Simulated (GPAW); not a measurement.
# MnRh: cost and accuracy of the plane-wave cutoff, part 2 of 2

Aim: see how far moments and order energies of MnRh move with the plane-wave cutoff, and what each rung costs.

GPAW 26.7.0; LDA; plane waves with GPAW's PAW setups, scalar-relativistic.

So far, largest spin moment in the augmentation sphere (μB): step 2 (rung 1 (250 eV), start ferro +) 2.83; step 4 (rung 2 (325 eV), start ferro +) 2.86; step 5 (rung 2 (325 eV), start antiferro q=(1/2,1/2,1/2) +-) 2.74; step 6 (rung 3 (400 eV), start ferro +) 2.87; step 7 (rung 3 (400 eV), start antiferro q=(1/2,1/2,1/2) +-) 2.75.

## (8) Rung 4 (500 eV), start ferro +

The input, order1.py:

```python
import json
import numpy as np
from ase import Atoms
from ase.parallel import paropen, parprint
from gpaw import GPAW

atoms = Atoms(['Mn', 'Rh'],
    cell=[[2.77892965, 0.0, 0.0],
         [0.0, 2.77892965, 0.0],
         [0.0, 0.0, 3.56]],
    scaled_positions=[[0.0, 0.0, 0.0],
         [0.5, 0.5, 0.5]],
    pbc=True,
    magmoms=[3.5, 0.0])
atoms.calc = GPAW(mode={'name': 'pw', 'ecut': 500},
    xc='LDA',
    kpts={'size': (10, 10, 10), 'gamma': True},
    occupations={'name': 'fermi-dirac', 'width': 0.05},
    convergence={'density': 0.001, 'energy': 1e-05},
    maxiter=200,
    symmetry={'tolerance': 1e-4},
    txt='order1.txt')
e = atoms.get_potential_energy(force_consistent=True)
res = {'free_energy': e, 'energy_sigma0': atoms.get_potential_energy(), 'fermi_energy': atoms.calc.get_fermi_level()}
res['moments'] = atoms.get_magnetic_moments().tolist()
res['total'] = atoms.get_magnetic_moment()
parprint('site moments (muB):', np.round(res['moments'], 3))
parprint(f"total moment: {res['total']:.3f} muB")
parprint(f'free energy: {e:.6f} eV')
atoms.calc.write('order1.gpw')
with paropen('results.json', 'w') as f:
    json.dump(res, f)
```

The run is started by

```bash
$ OMP_NUM_THREADS=1 python3 order1.py > order1.log
```

The program printed:

```text
site moments (muB): [2.875 0.041]
total moment: 3.066 muB
free energy: -19.302947 eV

--- order1.txt ---
Input parameters:
  mode=PW(ecut=500),
  convergence={'density': 0.001, 'energy': 1e-05},
  kpts=MonkhorstPack(size=(10, 10, 10), gamma=True),
  maxiter=200,
  occupations=Occupations(name='fermi-dirac', width=0.05),
  symmetry=Symmetry(tolerance=0.0001),
  xc=XC(name='LDA')

Diagonalizing LCAO Hamiltonian
[...]
|          9 |         4.485 |     1.000 |         4.960 |     1.000 |
[...]
|         19 |        21.211 |     0.000 |        21.696 |     0.000 |
|         20 |        21.211 |     0.000 |        21.696 |     0.000 |
|         21 |        21.728 |     0.000 |        22.661 |     0.000 |
|        ... |               |           |               |           |
|         24 |        31.460 |     0.000 |        31.707 |     0.000 |

No gap
No difference between direct/indirect transitions


[key lines of the parts left out:]
Free energy:     -19.302947
Converged in 12 steps
dipole moment: (-6.330591, -6.330591, -8.109922)  # |e|*Ang
Fermi level: 9.573
```

Elapsed: 84 s, on 1 MPI rank of Arm Neoverse V1, shared host; peak memory 0.23 GiB.

Read from the output:

| Quantity | Value |
| --- | --- |
| magnetization | 3.066 μB |
| final state | ferromagnetic |
| largest moment | 2.875 μB |

The largest moment is that of rung 3, at 1.0 times its CPU time.

## (9) Rung 4 (500 eV), start antiferro q=(1/2,1/2,1/2) +-

The input, order2.py:

```python
import json
import numpy as np
from ase import Atoms
from ase.parallel import paropen, parprint
from gpaw import GPAW

atoms = Atoms(['Mn', 'Mn', 'Rh', 'Rh'],
    cell=[[5.5578593, 0.0, 0.0],
         [2.77892965, 2.77892965, 0.0],
         [2.77892965, 0.0, 3.56]],
    scaled_positions=[[0.0, 0.0, 0.0],
         [0.5, 0.0, 0.0],
         [0.75, 0.5, 0.5],
         [0.25, 0.5, 0.5]],
    pbc=True,
    magmoms=[3.5, -3.5, 0.0, 0.0])
atoms.calc = GPAW(mode={'name': 'pw', 'ecut': 500},
    xc='LDA',
    kpts={'size': (5, 10, 10), 'gamma': True},
    occupations={'name': 'fermi-dirac', 'width': 0.05},
    convergence={'density': 0.001, 'energy': 1e-05},
    maxiter=200,
    symmetry={'tolerance': 1e-4},
    txt='order2.txt')
e = atoms.get_potential_energy(force_consistent=True)
res = {'free_energy': e, 'energy_sigma0': atoms.get_potential_energy(), 'fermi_energy': atoms.calc.get_fermi_level()}
res['moments'] = atoms.get_magnetic_moments().tolist()
res['total'] = atoms.get_magnetic_moment()
parprint('site moments (muB):', np.round(res['moments'], 3))
parprint(f"total moment: {res['total']:.3f} muB")
parprint(f'free energy: {e:.6f} eV')
atoms.calc.write('order2.gpw')
with paropen('results.json', 'w') as f:
    json.dump(res, f)
```

The run is started by

```bash
$ OMP_NUM_THREADS=1 python3 order2.py > order2.log
```

The program printed:

```text
UserWarning: Initial realspace grid (30,21,24) inconsistent with symmetries.
UserWarning: Using symmetrized grid: (30,30,30).

site moments (muB): [ 2.753 -2.753  0.     0.   ]
total moment: 0.000 muB
free energy: -38.998340 eV

--- order2.txt ---
Input parameters:
  mode=PW(ecut=500),
  convergence={'density': 0.001, 'energy': 1e-05},
  kpts=MonkhorstPack(size=(5, 10, 10), gamma=True),
  maxiter=200,
[...]
|         24 |         8.018 |     1.000 |         8.018 |     1.000 |
[...]
|         34 |        11.160 |     0.000 |        11.160 |     0.000 |
|         35 |        13.798 |     0.000 |        13.798 |     0.000 |
|         36 |        18.197 |     0.000 |        18.197 |     0.000 |
|        ... |               |           |               |           |
|         39 |        18.494 |     0.000 |        18.785 |     0.000 |

No gap
No difference between direct/indirect transitions


[key lines of the parts left out:]
Free energy:     -38.998340
Converged in 12 steps
dipole moment: (-38.030563, -12.676879, -16.239954)  # |e|*Ang
Fermi level: 9.466
```

The job ended after 9.5 min (1 MPI rank; peak memory 0.46 GiB).

Numbers from this step:

* magnetization: 0 μB
* final state: antiferromagnetic
* largest moment: 2.753 μB

This start lies -196.2 meV a seeded atom from the first, a change of +0.5 meV since rung 3; its largest moment is 2.75 μB.

## (10) Rung 5 (650 eV), start ferro +

order1.py is the script of step 8 with these lines changed:

```diff
@@ -14,3 +14,3 @@
     magmoms=[3.5, 0.0])
-atoms.calc = GPAW(mode={'name': 'pw', 'ecut': 500},
+atoms.calc = GPAW(mode={'name': 'pw', 'ecut': 650},
     xc='LDA',
```

The run is started by

```bash
$ OMP_NUM_THREADS=1 python3 order1.py > order1.log
```

The program printed:

```text
site moments (muB): [2.875 0.041]
total moment: 3.066 muB
free energy: -19.306974 eV

--- order1.txt ---
Input parameters:
  mode=PW(ecut=650),
  convergence={'density': 0.001, 'energy': 1e-05},
  kpts=MonkhorstPack(size=(10, 10, 10), gamma=True),
  maxiter=200,
  occupations=Occupations(name='fermi-dirac', width=0.05),
  symmetry=Symmetry(tolerance=0.0001),
  xc=XC(name='LDA')

Diagonalizing LCAO Hamiltonian
[...]
|          9 |         4.485 |     1.000 |         4.960 |     1.000 |
[...]
|         19 |        21.211 |     0.000 |        21.696 |     0.000 |
|         20 |        21.211 |     0.000 |        21.696 |     0.000 |
|         21 |        21.728 |     0.000 |        22.661 |     0.000 |
|        ... |               |           |               |           |
|         24 |        31.460 |     0.000 |        31.706 |     0.000 |

No gap
No difference between direct/indirect transitions


[key lines of the parts left out:]
Free energy:     -19.306974
Converged in 12 steps
dipole moment: (-6.330565, -6.330565, -8.109890)  # |e|*Ang
Fermi level: 9.573
```

Elapsed: 2.6 min, on 1 MPI rank; peak memory 0.28 GiB.

Numbers from this step:

```yaml
magnetization: 3.066 μB
final_state: ferromagnetic
largest_moment: 2.875 μB
```

The largest moment is that of rung 4, at 1.9 times its CPU time.

## (11) Rung 5 (650 eV), start antiferro q=(1/2,1/2,1/2) +-

order2.py is the script of step 9 with these lines changed:

```diff
@@ -16,3 +16,3 @@
     magmoms=[3.5, -3.5, 0.0, 0.0])
-atoms.calc = GPAW(mode={'name': 'pw', 'ecut': 500},
+atoms.calc = GPAW(mode={'name': 'pw', 'ecut': 650},
     xc='LDA',
```

The run is started by

```bash
$ OMP_NUM_THREADS=1 python3 order2.py > order2.log
```

The program printed:

```text
UserWarning: Initial realspace grid (35,24,27) inconsistent with symmetries.
UserWarning: Using symmetrized grid: (35,35,35).

site moments (muB): [ 2.753 -2.753  0.     0.   ]
total moment: 0.000 muB
free energy: -39.006363 eV

--- order2.txt ---
Input parameters:
  mode=PW(ecut=650),
  convergence={'density': 0.001, 'energy': 1e-05},
  kpts=MonkhorstPack(size=(5, 10, 10), gamma=True),
  maxiter=200,
[...]
|         24 |         8.018 |     1.000 |         8.018 |     1.000 |
[...]
|         34 |        11.160 |     0.000 |        11.160 |     0.000 |
|         35 |        13.798 |     0.000 |        13.798 |     0.000 |
|         36 |        18.197 |     0.000 |        18.197 |     0.000 |
|        ... |               |           |               |           |
|         39 |        18.494 |     0.000 |        18.494 |     0.000 |

No gap
No difference between direct/indirect transitions


[key lines of the parts left out:]
Free energy:     -39.006363
Converged in 14 steps
dipole moment: (-38.030579, -12.676860, -16.239930)  # |e|*Ang
Fermi level: 9.466
```

Elapsed: 19 min, on 1 MPI rank; peak memory 0.62 GiB.

Read from the output:

```
magnetization  : 0 μB
final state    : antiferromagnetic
largest moment : 2.753 μB
```

This start lies -196.2 meV a seeded atom from the first, a change of +0.0 meV since rung 4; its largest moment is 2.75 μB.

## (12) Rung 6 (800 eV), start ferro +

order1.py is the script of step 10 with these lines changed:

```diff
@@ -14,3 +14,3 @@
     magmoms=[3.5, 0.0])
-atoms.calc = GPAW(mode={'name': 'pw', 'ecut': 650},
+atoms.calc = GPAW(mode={'name': 'pw', 'ecut': 800},
     xc='LDA',
```

The run is started by

```bash
$ OMP_NUM_THREADS=1 python3 order1.py > order1.log
```

The program printed:

```text
site moments (muB): [2.875 0.041]
total moment: 3.066 muB
free energy: -19.307810 eV

--- order1.txt ---
Input parameters:
  mode=PW(ecut=800),
  convergence={'density': 0.001, 'energy': 1e-05},
  kpts=MonkhorstPack(size=(10, 10, 10), gamma=True),
  maxiter=200,
  occupations=Occupations(name='fermi-dirac', width=0.05),
  symmetry=Symmetry(tolerance=0.0001),
  xc=XC(name='LDA')

Diagonalizing LCAO Hamiltonian
[...]
|          9 |         4.485 |     1.000 |         4.960 |     1.000 |
[...]
|         19 |        21.211 |     0.000 |        21.696 |     0.000 |
|         20 |        21.211 |     0.000 |        21.696 |     0.000 |
|         21 |        21.728 |     0.000 |        22.661 |     0.000 |
|        ... |               |           |               |           |
|         24 |        31.460 |     0.000 |        31.706 |     0.000 |

No gap
No difference between direct/indirect transitions


[key lines of the parts left out:]
Free energy:     -19.307810
Converged in 12 steps
dipole moment: (-6.330566, -6.330566, -8.109890)  # |e|*Ang
Fermi level: 9.573
```

Run time: 2.7 min. Hardware: 1 MPI rank; peak memory 0.33 GiB.

Read from the output:

| Item | Value |
| --- | --- |
| magnetization | 3.066 μB |
| final state | ferromagnetic |
| largest moment | 2.875 μB |

The largest moment is that of rung 5, at 1.0 times its CPU time.

## (13) Rung 6 (800 eV), start antiferro q=(1/2,1/2,1/2) +-

order2.py is the script of step 11 with these lines changed:

```diff
@@ -16,3 +16,3 @@
     magmoms=[3.5, -3.5, 0.0, 0.0])
-atoms.calc = GPAW(mode={'name': 'pw', 'ecut': 650},
+atoms.calc = GPAW(mode={'name': 'pw', 'ecut': 800},
     xc='LDA',
```

The run is started by

```bash
$ OMP_NUM_THREADS=1 python3 order2.py > order2.log
```

The program printed:

```text
UserWarning: Initial realspace grid (40,27,30) inconsistent with symmetries.
UserWarning: Using symmetrized grid: (40,40,40).

--- order2.txt ---
Input parameters:
  mode=PW(ecut=800),
  convergence={'density': 0.001, 'energy': 1e-05},
  kpts=MonkhorstPack(size=(5, 10, 10), gamma=True),
  maxiter=200,
  occupations=Occupations(name='fermi-dirac', width=0.05),
  symmetry=Symmetry(tolerance=0.0001),
  xc=XC(name='LDA')

Diagonalizing LCAO Hamiltonian
Converting LCAO to pw mode

                  Rh     Rh

       Mn     Mn

Atoms  # Å, Bohr magnetons
[...]
- Maximum [total energy] change in last 3 cyles: 1e-05 eV / valence electron
- Maximum integral of absolute [eigenst]ate change: 4e-08 eV^2 / valence electron
maximum number of iterations: 200

SCF iterations
|iter     |      energy | eigst |  dens |  magmom |
|---------|-------------|-------|-------|---------|
|iter:   1|       0s |  -42.853524 | +0.41 |       |  -0.0000|
|iter:   2|     106s |  -40.176475 | -1.17 | -0.83 |  -0.0000|
|iter:   3|     206s |  -39.449602 | -1.87 | -1.15 |  -0.0000|
|iter:   4|     304s |  -38.991004 | -1.61 | -1.31 |  +0.0000|
|iter:   5|     408s |  -38.981359 | -2.93 | -1.81 |  -0.0000|
|iter:   6|     513s |  -38.982650 | -2.94 | -1.92 |  +0.0000|
```

Elapsed: 12 min, on 1 MPI rank; peak memory 0.81 GiB.

The run was cut off at its time limit.

It was cut off while still iterating. More time helps where the residual falls; where it has stalled, the mixing must change.

## (14) Side by side

Ladder, by row:

| rung | cutoff (eV) | state from the first start | state from the second start | second less first (meV a seeded atom) | moment, first (μB) | moment, second (μB) | CPU time (s) |
| --- | --- | --- | --- | --- | --- | --- | --- |
| 1 | 250 | ferromagnetic | antiferromagnetic | -197.8 | 2.831 | 2.713 | 346.2 |
| 2 | 325 | ferromagnetic | antiferromagnetic | -196.5 | 2.86 | 2.738 | 369.7 |
| 3 | 400 | ferromagnetic | antiferromagnetic | -196.8 | 2.87 | 2.749 | 737.2 |
| 4 | 500 | ferromagnetic | antiferromagnetic | -196.2 | 2.875 | 2.753 | 651.2 |
| 5 | 650 | ferromagnetic | antiferromagnetic | -196.2 | 2.875 | 2.753 | 1323 |

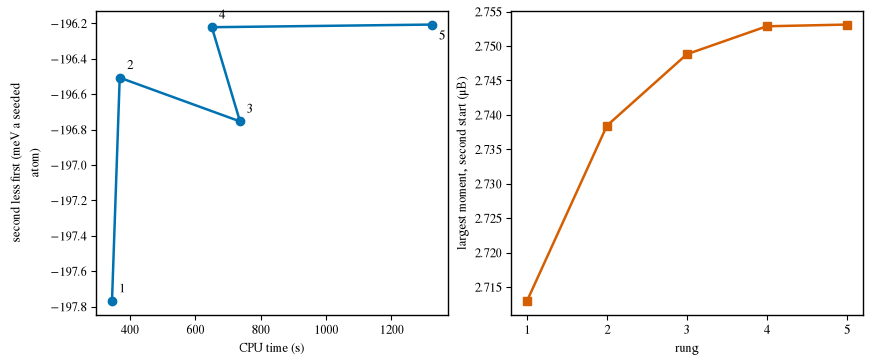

Result against cost, rungs numbered as in the table, and the moment by rung.

## (15) Results

| Item | Value |
| --- | --- |
| range of the moment in the table, second start | 2.71 to 2.75 μB |
| range of CPU time | 5.8 min to 22 min |
| range of the energy difference | -198 to -196 meV a seeded atom |
| first rung from which all stay within 9.8 meV of the last | 1 |

From rung 1 on the result stays within 1.6 meV of the last rung, inside the margin of 9.8 meV set for it, at 26 % of the last rung's cost. The second start ends lower on every rung of the table; whether functional and cell give the true order is another question. Rung 6 gave no pair of finished runs and is missing from the table.

[Logs and program files are shortened in this print: banners, set-up blocks, solver, clock and traceback lines can be left out without a mark of their own.]

[Logs are printed without paths, hosts, clocks, repeated set-up lines and the standing remarks that a program may print on its own settings, such as how far it seeks lower states.]

[Hosts, paths, dates, database ids (printed as entryN), source tags and the programs' standing remarks are cut or masked in the printed files.]

[Where a cell is said to come from a database of computed structures, the database is the Materials Project.]
